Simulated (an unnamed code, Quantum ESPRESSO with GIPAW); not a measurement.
# HCl: from the crystal structure to its NMR spectrum

Aim: the magnetic shielding tensor of every site in HCl and the field gradients at its nuclei.

Program: Quantum ESPRESSO with GIPAW 8.0dev (patched build). Level of theory: DFT, PBE, plane-wave PAW (pslibrary 1.0.0 recipes), scalar-relativistic, GIPAW; a patched development version of the program. Results are calculated unless marked as measured.

### 1. Starting point

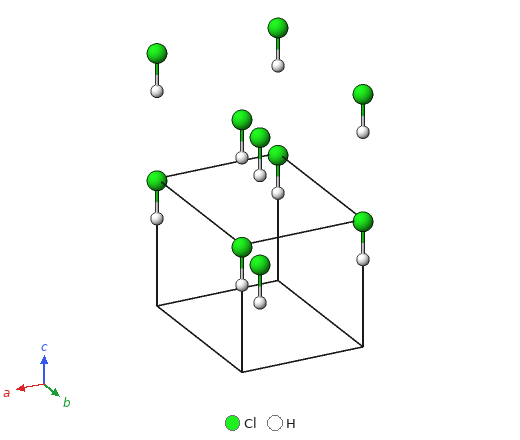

Start, viewed from a free direction; chlorine green, hydrogen white. 1×1×2 cells are drawn. This picture shows the conventional cell, with its axes. Some periodic images of atoms are drawn too.

The cell is a computed entry of the Materials Project; it need not be the form that is stable at ambient conditions.

This structure had its atoms relaxed beforehand (DFT, PBE, plane-wave PAW, default files (PAW set soft_2), scalar-relativistic, the unnamed code), starting from the database entry, since shieldings follow bond lengths closely.

### 2. Ground state

GIPAW is a response on top of the ground state, so the wavefunctions come first. Their errors pass straight into the induced current, hence the tight threshold. No empty states are asked for: the response is solved without them. The mesh has a spacing of 0.42 Å⁻¹ at most. The PAW files were made with ld1.x from the pslibrary 1.0.0 recipes, with GIPAW reconstruction switched on.

File scf.in:

```
&control
  calculation = 'scf'
  prefix = 'x'
  outdir = './tmp/'
  pseudo_dir = './'
/
&system
  ibrav = 0
  nat = 2
  ntyp = 2
  ecutwfc = 55
  ecutrho = 330
  nbnd = 4
/
&electrons
  conv_thr = 1.0d-10
  mixing_beta = 0.7
  electron_maxstep = 100
/
ATOMIC_SPECIES
  Cl 35.450 Cl.pbe-n-kjpaw_psl.1.0.0-gipaw.UPF
  H 1.008 H.pbe-kjpaw_psl.1.0.0-gipaw.UPF
CELL_PARAMETERS angstrom
  -2.12536900 2.87418100 2.17190400
  2.12536900 -2.87418100 2.17190400
  2.12536900 2.87418100 -2.17190400
ATOMIC_POSITIONS crystal
  Cl 0.98250500 0.98250500 0.00000000
  H 0.68549500 0.68549500 -0.00000000
K_POINTS automatic
  5 5 5 0 0 0
```

Launch:

```sh
$ mpirun -np 2 pw.x -nk 2 -in scf.in > scf.out
```

Log:

```text
using ibrav=0 with symmetry is DISCOURAGED, use correct ibrav instead

     bravais-lattice index     =            0
     lattice parameter (alat)  =       7.9042  a.u.
     unit-cell volume          =     358.1341 (a.u.)^3
     number of atoms/cell      =            2
     number of atomic types    =            2
     number of electrons       =         8.00
     number of Kohn-Sham states=            4
     kinetic-energy cutoff     =      55.0000  Ry
     charge density cutoff     =     330.0000  Ry
     scf convergence threshold =      1.0E-10
     mixing beta               =       0.7000
     number of iterations used =            8  plain     mixing
     Exchange-correlation= SLA-PW-PBX-PBC
                           (   1   4   3   4   0   0   0)
[...]
Cl                7.00    35.45000     Cl( 1.00)
     H                 1.00     1.00800     H ( 1.00)

      4 Sym. Ops. (no inversion) found
[...]
number of k points=    27
[...]
Dense  grid:    36231 G-vectors     FFT dimensions: (  45,  45,  45)

     Smooth grid:    19697 G-vectors     FFT dimensions: (  40,  40,  40)

     Check: negative core charge=   -0.000001

     Initial potential from superposition of free atoms

     starting charge       8.0000, renormalised to       8.0000
     Starting wfcs are    5 randomized atomic wfcs

     Self-consistent Calculation

     iteration #  1     ecut=    55.00 Ry     beta= 0.70
     Davidson diagonalization with overlap
     ethr =  1.00E-02,  avg # of iterations =  2.0

     Threshold (ethr) on eigenvalues was too large:
     Diagonalizing with lowered threshold

     Davidson diagonalization with overlap
     ethr =  5.17E-04,  avg # of iterations =  2.2

     total energy              =     -80.55576386 Ry
     estimated scf accuracy    <       0.04188475 Ry

     iteration #  2     ecut=    55.00 Ry     beta= 0.70
     Davidson diagonalization with overlap
     ethr =  5.24E-04,  avg # of iterations =  2.0

     total energy              =     -80.56253471 Ry
     estimated scf accuracy    <       0.00522438 Ry

     iteration #  3     ecut=    55.00 Ry     beta= 0.70
[...]
total energy              =     -80.56328610 Ry
     estimated scf accuracy    <       0.00025587 Ry

[...]
total energy              =     -80.56331263 Ry
[...]
iteration #  9     ecut=    55.00 Ry     beta= 0.70
     Davidson diagonalization with overlap
     ethr =  1.01E-10,  avg # of iterations =  1.4

     total energy              =     -80.56331263 Ry
     estimated scf accuracy    <          7.5E-10 Ry

     iteration # 10     ecut=    55.00 Ry     beta= 0.70
     Davidson diagonalization with overlap
     ethr =  9.36E-12,  avg # of iterations =  2.6

     End of self-consistent calculation
     [one-electron energies left out]

!    total energy              =     -80.56331263 Ry
     total all-electron energy =      -924.231891 Ry
     estimated scf accuracy    <          2.7E-11 Ry

     The total energy is the sum of the following terms:
     one-electron contribution =     -12.51660813 Ry
     hartree contribution      =       8.66958218 Ry
     xc contribution           =     -11.46773023 Ry
     ewald contribution        =     -19.80690677 Ry
     one-center paw contrib.   =     -45.44164967 Ry

     convergence has been achieved in  10 iterations
[...]
JOB DONE.
```

It converged in 10 cycles to an estimated accuracy of 3e-11 Ry, on 27 irreducible k-points.

### 3. GIPAW: job nmr

A uniform field breaks periodicity, so gipaw.x applies it as a wave of small q and takes the limit. It solves for the first-order states, builds the induced current and gets the field at each nucleus by Biot–Savart; the PAW spheres add what the smooth waves miss near the nuclei. pawproj makes the reconstruction use the PAW data sets' own projectors.

File nmr.in:

```
&inputgipaw
  job = 'nmr'
  prefix = 'x'
  tmp_dir = './tmp/'
  restart_mode = 'from_scratch'
  verbosity = 'low'
  q_gipaw = 0.01
  spline_ps = .true.
  conv_threshold = 1.0d-14
  use_nmr_macroscopic_shape = .true.
  pawproj(1) = .true.
  pawproj(2) = .true.
/
```

Launch:

```sh
$ mpirun -np 2 gipaw.x -in nmr.in > nmr.out
```

Log:

```text
[banner, memory and clock lines left out]
[a note of our patched build left out]

     Parallelizing q-star over 1 images

     IMPORTANT: XC functional enforced from input :
     Exchange-correlation= PBE
                           (   1   4   3   4   0   0   0)
     Any further DFT definition will be discarded
     Please, verify this is what you really want

     Check: negative core charge=   -0.000001
[...]
projs nearly linearly dependent: l=0  n1,n2= 1, 2  s=  0.99968852
[...]
alpha_pv=     27.4504 eV

     spline_ps is .false., expect some extrapolation errors

     q-space interpolation up to    66.00 Rydberg

     GIPAW job: nmr
     NMR macroscopic correction: yes
             0.6667          0.0000          0.0000
             0.0000          0.6667          0.0000
             0.0000          0.0000          0.6667
[...]
Computing the magnetic susceptibility     isolve=0    ethr=  0.1000E-13
     Starting from scratch
     k-point #    1 of    27      pool #  1
[...]
End of magnetic susceptibility calculation

     f-sum rule (1st term):
            -8.6074          0.0000          0.0000
            -0.0000         -8.6078          0.0000
             0.0000          0.0000         -8.6529

     f-sum rule (2nd term):
            -0.1571          0.0000          0.0000
            -0.0000         -0.1566          0.0000
             0.0000          0.0000         -0.1114

     f-sum rule (should be    -8.7642):
            -8.7644          0.0000          0.0000
            -0.0000         -8.7645          0.0000
             0.0000          0.0000         -8.7644

[... susceptibilities left out ...]
     Contributions to the NMR chemical shifts: -------------------------------

     Macroscopic shape contribution in ppm:                    6.44
             6.3982         -0.0000          0.0000
            -0.0000          6.3915          0.0000
             0.0000          0.0000          6.5222

     Core contribution in ppm:

     Atom  1  Cl  pos: ( -0.000000  0.000000  1.020340)  core sigma:        1050.85
     Atom  2  H   pos: (  0.000000 -0.000000  0.711893)  core sigma:           0.00

     Bare contribution in ppm:

     Atom  1  Cl  pos: ( -0.000000  0.000000  1.020340)  bare sigma:          79.09
[...]
Atom  2  H   pos: (  0.000000 -0.000000  0.711893)  bare sigma:          24.27
[...]
Diamagnetic contribution in ppm:

     Atom  1  Cl  pos: ( -0.000000  0.000000  1.020340)  dia sigma:          -8.23
[...]
Atom  2  H   pos: (  0.000000 -0.000000  0.711893)  dia sigma:           0.95
[...]
Paramagnetic contribution in ppm:

     Atom  1  Cl  pos: ( -0.000000  0.000000  1.020340)  para sigma:        -399.54
[...]
Atom  2  H   pos: (  0.000000 -0.000000  0.711893)  para sigma:           0.00
[...]
Paramagnetic US occ-occ contribution in ppm:

     Atom  1  Cl  pos: ( -0.000000  0.000000  1.020340)  para_oo sigma:          -0.24
[...]
Atom  2  H   pos: (  0.000000 -0.000000  0.711893)  para_oo sigma:           0.00
[...]
Paramagnetic US L_R Q_R contribution in ppm:

     Atom  1  Cl  pos: ( -0.000000  0.000000  1.020340)  para_lq sigma:         162.88
[...]
Atom  2  H   pos: (  0.000000 -0.000000  0.711893)  para_lq sigma:           0.00
[...]
Total NMR chemical shifts in ppm: ---------------------------------------
     (adopting the Simpson convention for anisotropy and asymmetry)-----------

     Atom  1  Cl  pos: ( -0.000000  0.000000  1.020340)  Total sigma:         891.24
           784.3034          0.0000          0.0000
            -0.0000        790.3680         -0.0000
             0.0000         -0.0000       1099.0581

     Cl      1    anisotropy:    311.72    eta:    0.0292
[...]
Atom  2  H   pos: (  0.000000 -0.000000  0.711893)  Total sigma:          31.66
            25.7816          0.0000         -0.0000
            -0.0000         26.3394          0.0000
            -0.0000          0.0000         42.8446

     H       2    anisotropy:     16.78    eta:    0.0499
[...]
```

The f-sum rule is met to 3.0e-4 of 8.8 (0.003 %). Converged shieldings require that this miss be small, but a small miss does not prove them.

From the symmetric part of each tensor, with principal values σ11 ≤ σ22 ≤ σ33: σ_iso is their mean, the span is σ33 − σ11 and the skew 3(σ_iso − σ22)/span. (gipaw.x prints an anisotropy in another convention.)

| site | atom no. | atoms in cell | σ_iso (ppm) | span (ppm) | skew |
| --- | --- | --- | --- | --- | --- |
| Cl | 1 | 1 | 884.8 | 314.6 | 0.96 |
| H | 2 | 1 | 25.22 | 16.94 | 0.93 |

The printed totals hold a macroscopic shape term of 6.4 ppm, which is taken off the shieldings here and below (some reference lines add a sphere's term back, as they say). It is the term of a spherical sample, from the valence susceptibility, a rough estimate, since the susceptibility converges slowly and lacks part of the PAW terms. Differences within the crystal don't depend on it, but shieldings of different compounds can't be compared to better than a few ppm without it.

In this run the largest span is that of Cl (site symmetry mm2), with principal values 777.9, 784.0 and 1092.5 ppm. On Cl the most shielded direction lies along its short bond to H: a field along the bond can't mix the bonding orbital with those across it, so the paramagnetic term is smallest there. On H the most shielded direction lies along its short bond to Cl.

How the isotropic values are made up (ppm). The core part is that of the free atom's core; bare is the current of the smooth valence states; the last two are what the PAW spheres add to the diamagnetic and the paramagnetic current:

| site | core | bare | reconstruction, dia | reconstruction, para |
| --- | --- | --- | --- | --- |
| Cl | 1050.8 | 79.1 | -8.2 | -236.9 |
| H | 0.0 | 24.3 | 0.9 | 0.0 |

### 4. Quadrupolar couplings

35Cl and 2H have a quadrupole moment, which couples to the field gradient and broadens the lines. The gradient is a property of the ground-state density and needs no response; it is taken from a second code that counts the whole PAW charge. C_Q = eQV_zz/h, with Q = -0.08112 barn for 35Cl, 0.00285783 barn for 2H.

This step: DFT, PBE, plane-wave PAW, default files (PAW set soft_2), scalar-relativistic, field gradients (unnamed code), on the same atoms.

File input.yaml:

```yaml
crystal:
  lattice:
    - [-2.125369, 2.874181, 2.171904]
    - [2.125369, -2.874181, 2.171904]
    - [2.125369, 2.874181, -2.171904]
  atoms:
    - { symbol: Cl, position: [0.9825049972, 0.9825049972, 0.0] }
    - { symbol: H, position: [0.6854950028, 0.6854950028, 0.0] }
kpoints:
  mp_grid: { grid: [6, 6, 6] }
scf:
  occupations: { method: fixed }
hamiltonian:
  xc: pbe
output:
  forces: false
  stress: false
  efg: { quadrupole_moments_barn: { Cl: -0.08112, H: 0.00285783 } }
```

Launch:

```sh
$ dft run input.yaml --threads 2 --pin off --max-ram 4096MiB --backend cpu --events-out ev --progress --plain --runs-dir out
```

Log:

```text
[... set-up, SCF cycles and energies left out ...]
--- PAW observables at the nuclei: V_zz in 10²¹ V/m², potentials from the cell's mean, atoms counted from 1 ---
  atom   1  Cl V_zz =   +33.761561   η = 0.0156   by run symmetry: allowed   C_q = -66.2224 MHz
  atom   2  H  V_zz =    +2.609354   η = 0.0017   by run symmetry: allowed   C_q = +0.1803 MHz
[the lines on potentials at the nuclei are left out]
```

Elapsed: 0.98 s, on 2 threads; peak memory 0.28 GiB; 1.7 s of CPU time.

The same from gipaw.x, job efg, which warns that it leaves out the neighbours' augmentation charge. V_zz in 10²¹ V/m²:

| site | unnamed code | gipaw.x | η_Q, first | η_Q, second |
| --- | --- | --- | --- | --- |
| Cl | 33.762 | 33.420 | 0.02 | 0.02 |
| H | 2.609 | 1.551 | 0.00 | 0.02 |

Among gradients over 0.05 the ratio is farthest from one on H, by 41 %; the first column is used below.

The coupling of 35Cl on Cl (spin 3/2, C_Q -66.22 MHz) is strong: ν_Q = 3C_Q/[2I(2I−1)] reaches 84 % of the Zeeman splitting at 9.4 T. Second-order theory fails there; such lines are recorded static at high field, or by NQR.

### 5. From shieldings to shifts

A shielding is counted from the bare nucleus and a shift from a reference compound, with the opposite sign. Here the reference is a mean over several measured solids, with the slope held at one.

To turn shieldings into shifts, lines fitted to measured solids are used. 35Cl: δ = (917.1 − σ), zero at aqueous Cl-, fitted to 4 measured values, from CuCl, KCl, LiCl and NaCl, with a scatter of 4.1 ppm r.m.s., on σ without the shape term. Kinds of site that fitted badly were split off after the misses were seen, so the scatter is that of the points kept.

Covalently bonded atoms count as neighbours within 1.18 times the sum of their radii. Otherwise a cation's neighbours lie within 1.2 times its shortest bond (1.3 for large cations, each anion's radius taken off where they differ), and an anion's are the cations that count it.

| site | atom no. | atoms in cell | surroundings | bonds (Å) | δ_iso (ppm) | C_Q (MHz) | η_Q |
| --- | --- | --- | --- | --- | --- | --- | --- |
| Cl | 1 | 1 | bound to H | 1.290 | 32.3 | -66.2 | 0.02 |
| H | 2 | 1 | bound to Cl | 1.290 | - | 0.180 | 0.00 |

### 6. What the settings change

Each row names what was changed: the structure as given shows what the relaxation did; another file of one element tests how much hangs on the way the file is built; another cutoff tests the basis; another functional shows how far the paramagnetic term hangs on the exchange-correlation form.

Changes of σ_iso (ppm) against the run above (PBE, cutoffs 55 and 330 Ry, mesh 5×5×5).

| run | f-sum miss | Cl | H |
| --- | --- | --- | --- |
| structure as given | 2.0e-4 | +7.4 | +0.28 |
| file Cl.pbe-nl-kjpaw | 0.0027 | +1.3 | -0.21 |
| cutoffs 45 and 270 Ry (coarse on purpose) | 3.0e-4 | +0.1 | -0.06 |
| cutoffs 35 and 230 Ry (coarse on purpose) | 0.0011 | -0.1 | -0.22 |
| LDA | 3.0e-4 | -0.6 | -0.80 |

The largest move is +7.4 ppm, on Cl, from structure as given.

### 7. Summary of results

```
35Cl shift                      : 32.3 ppm
35Cl size of C_Q                : 66.22 MHz
1H shielding without shape term : 25.22 ppm
2H size of C_Q                  : 0.180 MHz
```

What this shows: 35Cl has one site (bound to H), with isotropic shift 32.3 ppm and C_Q -66.22 MHz. A finer mesh and a higher cutoff were not carried through on these files. The cheaper run with cutoffs 35 and 230 Ry is off by 0.15 ppm on Cl, and by 0.22 ppm at most. The largest change with the functional is 0.8 ppm in absolute shielding; part of that drops out once each functional has its own reference line. Hydrogen's values are less sure: spans of ¹H carry errors of some ppm on PAW files, the bulk susceptibility matters on its narrow scale, and it is treated as a fixed classical nucleus at 0 K. This build of gipaw.x prints that it is not audited and that its numbers are no references by themselves. It also reports spline_ps as false although the input sets it; why was not traced.

[Banner, clock, file and message-heading lines were taken out of the pw.x and gipaw.x logs.]

[Logs are printed without paths, hosts, clocks, repeated set-up lines and the standing remarks that a program may print on its own settings, such as how far it seeks lower states.]

[Hosts, paths, dates, database ids (printed as entryN), source tags and the programs' standing remarks are cut or masked in the printed files.]

[Where no reference line passes its bar on scatter, no shift is given, so a measured shift of this compound may stand uncompared.]
